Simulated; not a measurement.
# Valence band of CaC₂ at several photon energies

CaC₂, triclinic, space group P1̄ (No. 2), a = 3.856 Å, b = 3.972 Å, c = 7.263 Å, α = 81.5°, β = 86.8° and γ = 62.4°. Calculated with the LDA functional (a plane-wave cutoff of 420 eV and 8 × 8 × 4 k-points); the density of states was taken on 12 × 12 × 6 k-points. Each shell's density of states is weighted with its atomic cross section and its angular factor (unpolarised light, analyser at 60°) and broadened (Gaussian of 0.2 eV, Lorentzian of 0.1 eV growing by 0.03 eV per eV of depth).

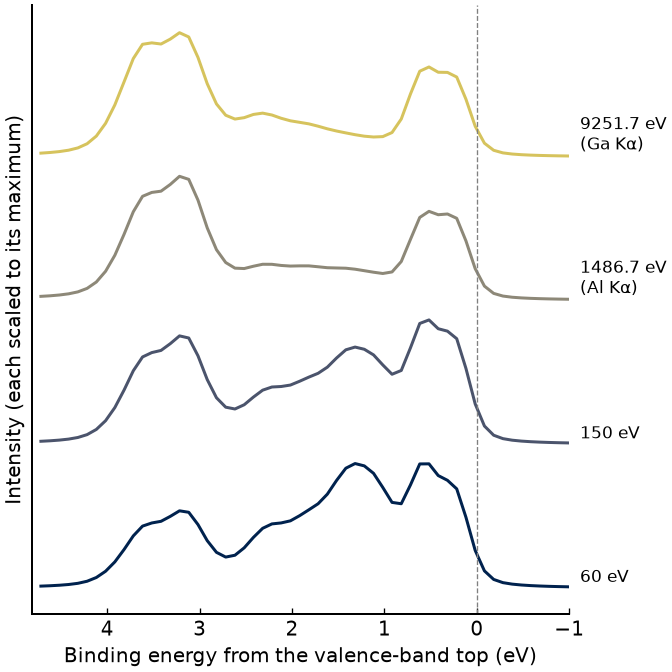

Shares of the plotted intensity:

| photon energy | C 2s (%) | C 2p (%) | Ca 4s (%) | Ca 3d (%) |
| --- | --- | --- | --- | --- |
| 60 eV | 19 | 74 | 0 | 6 |
| 150 eV | 40 | 51 | 1 | 6 |
| 1486.7 eV (Al Kα) | 75 | 10 | 11 | 1 |
| 9251.7 eV (Ga Kα) | 66 | 1 | 31 | 0 |

C 2s gives 19 % of the plotted intensity at 60 eV and 66 % at 9251.7 eV. Other strong lines lie outside the plot: C 2s at 11.8 eV and Ca 3p at 19.4 eV.

Kohn–Sham levels stand in for ionisation energies here, which is an approximation. Whether CaC₂ takes this structure at room conditions isn't tested here.

Run time: 27 s on 2 threads of Arm Neoverse V2, shared host (SCF, bands and DOS, LDA, CaC2, 6 atoms, k-mesh 8×8×4, cutoff 420 eV, dense mesh 12×12×6).
